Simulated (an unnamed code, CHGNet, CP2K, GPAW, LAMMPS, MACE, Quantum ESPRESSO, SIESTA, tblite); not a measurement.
# CP2K runs on glassy 85GeO2-15Li2O (mol %) (78 atoms)

Wanted: CP2K inputs and outputs for glassy 85GeO2-15Li2O (mol %) (78 atoms), checked against a plane-wave reference.

Calculated with CP2K 2026.2; the method is named at each step.

### Step 1. The structure

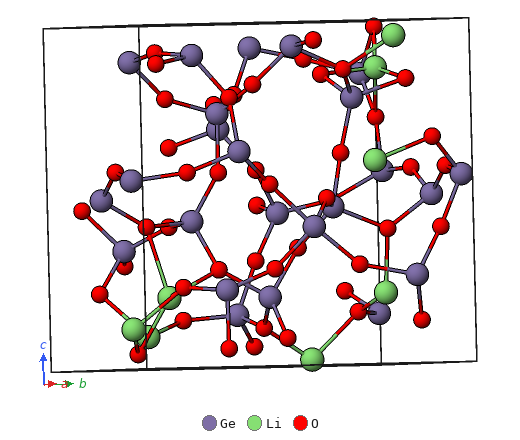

Start, viewed slightly off an axis; germanium purple, lithium green, oxygen red. Some periodic images of atoms are drawn too.

The cell holds 78 atoms: 22 Ge, 8 Li and 48 O. Its edges and angles: a = 10.316 Å, b = 10.316 Å, c = 10.316 Å, α = 90.0°, β = 90.0°, γ = 90.0°. 78 atoms (22 Ge, 8 Li, 48 O) placed at random at 3.6 g/cm³, melted at 4000 K for 10 ps at fixed volume with the Morse and Coulomb pair potential with partial charges (Pedone, Malavasi, Menziani, Cormack and Segre, J. Phys. Chem. B 110, 11780 (2006)). Quenched from 4000 K to 300 K at 10 K/ps and fixed volume, held 10 ps at zero pressure.

The yardstick, on the same geometry:

- method: Kohn-Sham DFT, PBE, PAW, plane waves (unnamed code); cutoff 420 eV, Γ point, fermi-dirac smearing of 0.05 eV; PAW set soft_2
- r.m.s. force component: 1.18 eV/Å
- longest force: 4.805 eV/Å
- pressure: 6.972 GPa
- gap (highest filled to lowest empty level): 1.041 eV
- SCF cycles: 9
- time: 7 s on 8 threads of Arm Neoverse V2, shared host
- CPU time: 51 s

### Step 2. PBE, DZVP-MOLOPT-SR, 600/50 Ry, diagonalisation

Method: Kohn-Sham DFT, PBE, GTH-PBE pseudopotentials, Gaussian and plane waves, DZVP-MOLOPT-SR-GTH, diagonalisation.

input.inp

```
&GLOBAL
  PROJECT cell
  RUN_TYPE ENERGY_FORCE
  PRINT_LEVEL LOW
&END GLOBAL
&FORCE_EVAL
  METHOD QS
  STRESS_TENSOR ANALYTICAL
  &DFT
    BASIS_SET_FILE_NAME BASIS_MOLOPT
    POTENTIAL_FILE_NAME GTH_POTENTIALS
    &MGRID
      CUTOFF 600
      REL_CUTOFF 50
      NGRIDS 5
    &END MGRID
    &QS
      EPS_DEFAULT 1.0E-12
    &END QS
    &SCF
      SCF_GUESS ATOMIC
      EPS_SCF 1.0E-06
      MAX_SCF 200
      ADDED_MOS 14
      &DIAGONALIZATION
        ALGORITHM STANDARD
      &END DIAGONALIZATION
      &SMEAR ON
        METHOD FERMI_DIRAC
        ELECTRONIC_TEMPERATURE [K] 580
      &END SMEAR
      &MIXING
        METHOD BROYDEN_MIXING
        ALPHA 0.3
        NBROYDEN 8
      &END MIXING
      &PRINT
        &RESTART OFF
        &END RESTART
      &END PRINT
    &END SCF
    &XC
      &XC_FUNCTIONAL PBE
      &END XC_FUNCTIONAL
    &END XC
    &PRINT
      &MULLIKEN ON
      &END MULLIKEN
      &LOWDIN ON
      &END LOWDIN
      &HIRSHFELD ON
      &END HIRSHFELD
      &MO ON
        EIGENVALUES T
        OCCUPATION_NUMBERS T
        MO_INDEX_RANGE 189 212
        &EACH
          QS_SCF 0
        &END EACH
        ADD_LAST NUMERIC
      &END MO
    &END PRINT
  &END DFT
  &SUBSYS
    &CELL
      A 10.31597 0.00000 0.00000
      B 0.00000 10.31597 0.00000
      C 0.00000 0.00000 10.31597
    &END CELL
    &TOPOLOGY
      COORD_FILE_NAME structure.xyz
      COORD_FILE_FORMAT XYZ
    &END TOPOLOGY
    &KIND Ge
      BASIS_SET DZVP-MOLOPT-SR-GTH-q4
      POTENTIAL GTH-PBE-q4
    &END KIND
    &KIND Li
      BASIS_SET DZVP-MOLOPT-SR-GTH-q3
      POTENTIAL GTH-PBE-q3
    &END KIND
    &KIND O
      BASIS_SET DZVP-MOLOPT-SR-GTH-q6
      POTENTIAL GTH-PBE-q6
    &END KIND
  &END SUBSYS
  &PRINT
    &FORCES ON
    &END FORCES
    &STRESS_TENSOR ON
    &END STRESS_TENSOR
  &END PRINT
&END FORCE_EVAL
```

structure.xyz

```xyz
78

Ge 6.11985 7.14701 4.75515
Ge 9.15934 5.67275 4.16105
Ge 5.67007 7.94588 8.03067
Ge 2.05473 6.58066 4.61320
Ge 2.02637 1.77517 3.56664
Ge 0.33578 6.32678 9.59674
Ge 5.91611 10.29513 5.08505
Ge 2.46830 5.14808 1.57731
Ge 4.92619 3.07168 4.40347
Ge 2.65719 9.71909 5.82574
Ge 9.10776 0.00279 5.64737
Ge 9.95295 3.14524 6.45708
Ge 5.99337 0.93040 9.21474
Ge 2.45448 9.57962 1.53708
Ge 5.55257 5.28467 2.08290
Ge 9.22433 1.94435 9.37381
Ge 9.39940 2.84009 2.31263
Ge 9.57343 8.73907 2.65079
Ge 7.41615 5.58806 9.59530
Ge 0.94113 9.59251 8.75774
Ge 5.33418 3.81959 7.62649
Ge 2.25383 4.72482 7.16506
Li 3.57386 9.29820 8.91939
Li 8.51274 8.46601 9.85206
Li 3.56190 2.02688 0.97775
Li 6.07394 1.98675 2.12602
Li 3.69745 7.09223 0.19074
Li 9.65472 7.47836 6.11036
Li 5.53049 8.91320 2.14748
Li 7.38170 0.46597 1.19480
O 4.12257 5.48799 1.16962
O 5.47613 6.21279 3.54921
O 9.14614 4.42411 2.91839
O 1.30095 3.45523 6.65019
O 6.01927 8.87122 4.06810
O 5.64500 1.44712 4.26669
O 2.50946 8.15931 4.97106
O 3.83630 8.53028 1.60052
O 2.69783 0.79123 2.29355
O 9.56352 2.80708 0.55170
O 2.16604 9.69185 7.43843
O 1.11928 5.58238 8.20182
O 5.72165 7.54324 6.36660
O 6.57365 4.59453 8.47519
O 6.72220 5.46726 0.84147
O 5.48510 3.72489 2.94026
O 5.46798 2.17007 8.09659
O 2.36917 3.48061 1.45259
O 4.39285 10.11017 5.90094
O 8.51841 9.15429 1.29383
O 5.66285 9.64378 8.56989
O 9.66844 1.59021 5.86143
O 4.26390 7.40357 8.74825
O 2.39496 5.77375 3.19135
O 0.98920 8.94663 2.24506
O 10.21652 0.53674 9.13881
[... 18 atom lines left out ...]
O 3.69662 4.19932 7.90317
O 2.73889 5.74331 5.92044
O 0.24201 8.03284 9.23568
O 7.70737 1.23606 9.47811
```

Run with:

```sh
> OMP_NUM_THREADS=2 cp2k.psmp -i input.inp > output.txt
```

Numbers of over 12 decimals in the logs are rounded to 6 here.

Log:

```text
CP2K| version string:                                       CP2K version 2026.2
 CP2K| Input file name                                                 input.inp
 GLOBAL| Basis set file name                                        BASIS_MOLOPT
 GLOBAL| Potential file name                                      GTH_POTENTIALS
 GLOBAL| Run type                                                   ENERGY_FORCE
 GLOBAL| Total number of message passing processes                             1
 GLOBAL| Number of threads for this process                                    2
 TOTAL NUMBERS AND MAXIMUM NUMBERS
  Total number of            - Atomic kinds:                                   3
                             - Atoms:                                         78
                             - Shell sets:                                    78
                             - Shells:                                       382
                             - Primitive Cartesian functions:                368
                             - Cartesian basis functions:                   1028
                             - Spherical basis functions:                    958
  Maximum angular momentum of- Orbital basis functions:                        2
                             - Local part of the GTH pseudopotential:          6
                             - Non-local part of the GTH pseudopotential:      4
 SCF PARAMETERS         Density guess:                                    ATOMIC
                        max_scf:                                             200
                        eps_scf:                                        1.00E-06
                        added MOs                                        14    0
                        Mixing method:                            BROYDEN_MIXING
                                                charge density mixing in g-space
                        Smear method:                                FERMI_DIRAC
                        Electronic temperature [K]:                        580.0
                        Electronic temperature [a.u.]:                  1.84E-03
                        Accuracy threshold:                             1.00E-10
 Extrapolation method: initial_guess
 Number of electrons:                                                        400
 Number of occupied orbitals:                                                200
 Number of molecular orbitals:                                               214
 Number of orbital functions:                                                958
 Number of independent orbital functions:                                    958
 SCF WAVEFUNCTION OPTIMIZATION
  Step     Update method      Convergence         Total energy    Change
     1 NoMix/Diag. 0.30E+00     1.57739984      -917.7800269653 -9.18E+02
     2 Broy./Diag. 0.30E+00     0.31337405      -842.2963587242  7.55E+01
     3 Broy./Diag. 0.30E+00     0.10081467      -907.2352772394 -6.49E+01
     4 Broy./Diag. 0.30E+00     0.02465668      -918.1703435103 -1.09E+01
[...]
15 Broy./Diag. 0.30E+00     0.00000360      -916.4577868400 -1.09E-05
    16 Broy./Diag. 0.30E+00     0.00000095      -916.4578217384 -3.49E-05
  *** SCF run converged in    16 steps ***
  Electronic density on regular grids:       -400.0000000000        0.0000000000
  Core density on regular grids:              399.9999999996       -0.0000000004
  Total charge density on r-space grids:       -0.0000000004
  Total charge density g-space grids:          -0.0000000004
  Overlap energy of the core charge distribution:               3.03634e-05
  Self energy of the core charge distribution:              -2227.919015
  Core Hamiltonian energy:                                    622.218697
  Hartree energy:                                             901.454436
  Exchange-correlation energy:                               -212.211950
  Electronic entropic energy:                                  -2.11791e-05
  Fermi energy:                                                 0.099252
  Total energy:                                              -916.457822
  Total energy (extrapolated to T->0):                       -916.457811
 MO| EIGENVALUES AND OCCUPATION NUMBERS
 MO|
 MO|  Index      Eigenvalue [a.u.]        Eigenvalue [eV]             Occupation
 MO|    189               0.043458               1.182564               2.000000
 MO|    190               0.044475               1.210228               2.000000
 MO|    191               0.048144               1.310070               2.000000
[...]
MO|    211               0.240893               6.555021               0.000000
 MO|    212               0.247175               6.725973               0.000000
 MO| Sum:                                                             400.000000
 MO| E(Fermi):            0.099252 a.u.          2.700773 eV
 !-----------------------------------------------------------------------------!
                     Mulliken Population Analysis
 #  Atom  Element  Kind  Atomic population                           Net charge
       1     Ge       1          2.575040                              1.424960
       2     Ge       1          2.600432                              1.399568
       3     Ge       1          2.625702                              1.374298
[...]
# Total charge                            400.000000                 -0.000000
 !-----------------------------------------------------------------------------!
 !-----------------------------------------------------------------------------!
                           Hirshfeld Charges
  #Atom  Element  Kind  Ref Charge     Population                    Net charge
      1       Ge     1       4.000          3.299                         0.701
      2       Ge     1       4.000          3.297                         0.703
      3       Ge     1       4.000          3.309                         0.691
[...]
77       O      3       6.000          6.246                        -0.246
     78       O      3       6.000          6.257                        -0.257
  Total Charge                                                           -0.000
 !-----------------------------------------------------------------------------!
 LOWDIN POPULATION ANALYSIS
 #  Atom  Element  Kind  Atomic population                           Net charge
[...]
77     O        3          6.628551                             -0.628551
      78     O        3          6.608854                             -0.608854
 # Total charge                            400.000000                 -0.000000
 ENERGY| Total FORCE_EVAL ( QS ) energy [hartree]           -916.457859
 FORCES| Atomic forces [hartree/bohr]
 FORCES|   Atom     x               y               z               |f|
 FORCES|      1  6.55248936E-02  5.00679268E-02  1.85463801E-02   8.45238262E-02
 FORCES|      2  1.53919040E-02 -3.79478418E-03 -1.79966012E-03   1.59546191E-02
 FORCES|      3 -4.32600777E-03 -1.18145184E-02  1.29069162E-02   1.80245853E-02
[...]
FORCES|     77 -2.13443930E-02  3.33832378E-03 -1.06725134E-03   2.16302230E-02
 FORCES|     78 -4.17726948E-02 -3.56091163E-02  1.35743338E-02   5.65440512E-02
 FORCES| Sum     1.44525475E-03  6.02085113E-03  2.15506668E-03
 FORCES| Total atomic force                                       6.55619723E-03
 STRESS| Analytical stress tensor [bar]
 STRESS|                        x                   y                   z
 STRESS|      x        8.05718675417E+04   8.61525447820E+03  -6.56990782296E+03
 STRESS|      y        8.61525447820E+03   6.80232129013E+04  -5.18173778720E+03
 STRESS|      z       -6.56990782296E+03  -5.18173778720E+03   6.71780057694E+04
 STRESS| 1/3 Trace                                             7.19243620708E+04
```

Banners, paths, timers and routine set-up lines are dropped from the logs unmarked, and long logs keep their key lines alone; longer cuts are marked.

Numbers from this run, and their distance from the reference:

```
r.m.s. force component                           : 1.18 eV/Å
r.m.s. difference of force components            : 93.93 meV/Å
longest difference of force vectors              : 378.6 meV/Å
force difference over r.m.s. force               : 7.959 %
slope of forces against the reference's          : 0.9969
correlation of force components                  : 0.9968
gap (highest filled to lowest empty level) : 0.8089 eV
gap difference                                   : -0.2323 eV
pressure                                         : 7.192 GPa
pressure difference                              : 0.2204 GPa
```

Length of the force difference by element (eV/Å):

| element | atoms | mean | most |
| --- | --- | --- | --- |
| Ge | 22 | 0.18 | 0.38 |
| Li | 8 | 0.074 | 0.14 |
| O | 48 | 0.14 | 0.34 |

Levels nearest the highest filled one (eV from it): -1.11, -1.08, -0.98, -0.86, -0.76, -0.73, -0.69, -0.56, -0.41, -0.27, -0.15, 0.00, 0.81, 2.29, 2.58, 2.97, 3.09, 3.61, 3.78, 3.91, 4.09, 4.16, 4.26, 4.43.

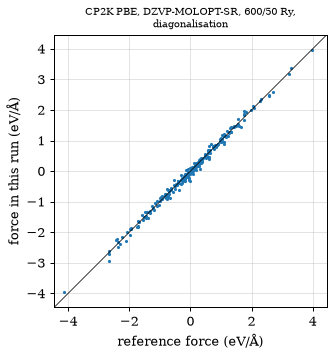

Force components against those of the reference; the line marks equality.

Local excerpt of 11 atoms (numbers count through the whole input) about O50, whose charge lies farthest from its element's mean; x, y, z are measured from there.

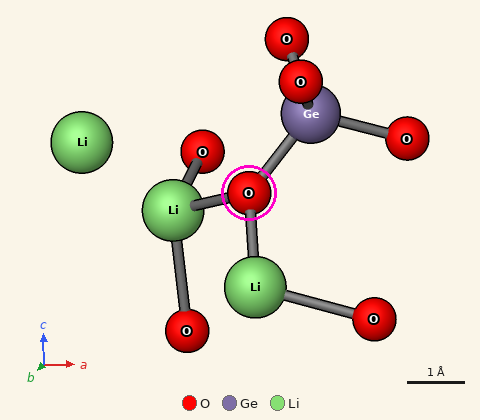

The atoms of the table, within 3.3 Å (arrows a, b, c point along x, y, z); some may hide others; the central atom is ringed.

| atom | x | y | z | distance (Å) | bonds | Mulliken charge (e) | Fx | Fy | Fz (eV/Å) |
| --- | --- | --- | --- | --- | --- | --- | --- | --- | --- |
| O50 | 0.00 | 0.00 | 0.00 | 0.00 | 3 | -0.89 | -0.70 | 0.30 | -0.27 |
| Ge18 | 1.06 | -0.42 | 1.36 | 1.77 | 4 | 1.40 | -0.22 | -0.98 | -1.89 |
| Li24 | -0.01 | -0.69 | -1.76 | 1.89 | 3 | 0.61 | 0.12 | 0.24 | 0.15 |
| Li30 | -1.14 | 1.63 | -0.10 | 1.99 | 4 | 0.51 | 1.88 | -0.05 | 0.18 |
| O73 | 0.66 | -2.09 | 1.70 | 2.78 | 2 | -0.73 | -0.42 | -0.02 | -1.53 |
| O65 | 0.76 | 0.44 | 2.79 | 2.92 | 2 | -0.71 | -0.27 | 1.15 | 0.99 |
| O55 | 2.79 | -0.21 | 0.95 | 2.95 | 2 | -0.76 | -0.33 | -0.48 | 0.36 |
| Li29 | -2.99 | -0.24 | 0.85 | 3.12 | 2 | 0.61 | -0.27 | -0.19 | 0.31 |
| O70 | -0.42 | 3.01 | 1.13 | 3.24 | 3 | -0.81 | -3.94 | -2.26 | 0.24 |
| O78 | -0.81 | 2.40 | -2.13 | 3.31 | 3 | -0.75 | -2.15 | -1.83 | 0.70 |
| O77 | 2.04 | -1.12 | -2.37 | 3.32 | 3 | -0.77 | -1.10 | 0.17 | -0.05 |

Forces lie 8.0 % from the reference's.

### Step 3. PBE, SZV-MOLOPT-SR, 600/50 Ry, diagonalisation

Method: Kohn-Sham DFT, PBE, GTH-PBE pseudopotentials, Gaussian and plane waves, SZV-MOLOPT-SR-GTH, diagonalisation.

Edit input.inp of step 2 so:

```diff
@@ -50,4 +50,2 @@
       &END LOWDIN
-      &HIRSHFELD ON
-      &END HIRSHFELD
       &MO ON
@@ -69,8 +67,32 @@
     &END CELL
-    &TOPOLOGY
-      COORD_FILE_NAME structure.xyz
-      COORD_FILE_FORMAT XYZ
-    &END TOPOLOGY
+    &COORD
+      SCALED
+      Ge 0.59324 0.69281 0.46095
+      Ge 0.88788 0.54990 0.40336
+      Ge 0.54964 0.77025 0.77847
+      Ge 0.19918 0.63791 0.44719
+      Ge 0.19643 0.17208 0.34574
+      Ge 0.03255 0.61330 0.93028
+      Ge 0.57349 0.99798 0.49293
+      Ge 0.23927 0.49904 0.15290
+      Ge 0.47753 0.29776 0.42686
+      Ge 0.25758 0.94214 0.56473
+      Ge 0.88288 0.00027 0.54744
+      Ge 0.96481 0.30489 0.62593
+      Ge 0.58098 0.09019 0.89325
+      Ge 0.23793 0.92862 0.14900
+      Ge 0.53825 0.51228 0.20191
+      Ge 0.89418 0.18848 0.90867
+      Ge 0.91115 0.27531 0.22418
+      Ge 0.92802 0.84714 0.25696
+      Ge 0.71890 0.54169 0.93014
+      Ge 0.09123 0.92987 0.84895
+[... 54 atom lines left out ...]
+      O 0.35834 0.40707 0.76611
+      O 0.26550 0.55674 0.57391
+      O 0.02346 0.77868 0.89528
+      O 0.74713 0.11982 0.91878
+    &END COORD
     &KIND Ge
-      BASIS_SET DZVP-MOLOPT-SR-GTH-q4
+      BASIS_SET SZV-MOLOPT-SR-GTH-q4
       POTENTIAL GTH-PBE-q4
@@ -78,3 +100,3 @@
     &KIND Li
-      BASIS_SET DZVP-MOLOPT-SR-GTH-q3
+      BASIS_SET SZV-MOLOPT-SR-GTH-q3
       POTENTIAL GTH-PBE-q3
@@ -82,3 +104,3 @@
     &KIND O
-      BASIS_SET DZVP-MOLOPT-SR-GTH-q6
+      BASIS_SET SZV-MOLOPT-SR-GTH-q6
       POTENTIAL GTH-PBE-q6
```

Run with:

```sh
> OMP_NUM_THREADS=1 cp2k.psmp -i input.inp > output.txt
```

Log:

```text
CP2K| version string:                                       CP2K version 2026.2
 CP2K| Input file name                                                 input.inp
 GLOBAL| Basis set file name                                        BASIS_MOLOPT
 GLOBAL| Potential file name                                      GTH_POTENTIALS
 GLOBAL| Run type                                                   ENERGY_FORCE
 GLOBAL| Total number of message passing processes                             1
 GLOBAL| Number of threads for this process                                    1
[... lines left out ...]
                        Smear method:                                FERMI_DIRAC
[... lines left out ...]
 Number of electrons:                                                        400
[... lines left out ...]
  Step     Update method    Convergence         Total energy    Change
[... lines left out ...]
  *** SCF run converged in    22 steps ***
[... lines left out ...]
  Fermi energy:                                                 0.157762
  Total energy:                                              -913.131187
  Total energy (extrapolated to T->0):                       -913.130331
[... lines left out ...]
 MO| E(Fermi):            0.157762 a.u.          4.292909 eV
[... lines left out ...]
      77     O        3          6.644370                             -0.644370
      78     O        3          6.658455                             -0.658455
 # Total charge                            400.000000                  0.000000
 ENERGY| Total FORCE_EVAL ( QS ) energy [hartree]           -913.131187
 FORCES| Atomic forces [hartree/bohr]
 FORCES|   Atom     x               y               z               |f|
 FORCES|      1  6.03343310E-02  5.35352159E-02  2.81647750E-02   8.54371429E-02
 FORCES|      2  1.36577949E-02 -1.36719615E-02  4.44709642E-04   1.93301749E-02
 FORCES|      3 -6.13865326E-03 -8.46440534E-03  2.90526113E-05   1.04561018E-02
[...]
FORCES|     77 -3.00171697E-02  4.49778598E-03  1.23349949E-03   3.03773283E-02
 FORCES|     78 -4.45507560E-02 -3.96538220E-02  2.02086654E-02   6.29728959E-02
 FORCES| Sum     4.11690547E-03  7.57899197E-03  3.21283043E-03
 FORCES| Total atomic force                                       9.20392901E-03
 STRESS| Analytical stress tensor [bar]
 STRESS|                        x                   y                   z
 STRESS|      x        1.80009846666E+05   8.43360432928E+03  -1.78101018638E+03
 STRESS|      y        8.43360432928E+03   1.62715683357E+05  -1.38786962769E+03
 STRESS|      z       -1.78101018638E+03  -1.38786962769E+03   1.63620255847E+05
 STRESS| 1/3 Trace                                             1.68781928624E+05
```

Against the reference:

| Property | Result |
| --- | --- |
| r.m.s. force component | 1.436 eV/Å |
| r.m.s. difference of force components | 371.1 meV/Å |
| longest difference of force vectors | 1439 meV/Å |
| force difference over r.m.s. force | 31.44 % |
| slope of forces against the reference's | 1.191 |
| correlation of force components | 0.9787 |
| pressure | 16.88 GPa |
| pressure difference | 9.906 GPa |

This is a coarse setting, run to see what it loses.

Against the first run (8.0 %), the force difference from the reference is 31 %, with 296 basis functions against 958: the smaller basis costs accuracy.

(Continued in part 2 of 3.)

[Also dropped from logs without a mark: logging warnings of Python, and SIESTA's first energy breakdown and zero terms.]

[Logs are printed without paths, hosts, clocks, repeated set-up lines and the standing remarks that a program may print on its own settings, such as how far it seeks lower states.]

[Hosts, paths, dates, database ids (printed as entryN), source tags and the programs' standing remarks are cut or masked in the printed files.]

[This study's Quantum ESPRESSO runs used version 7.5.]
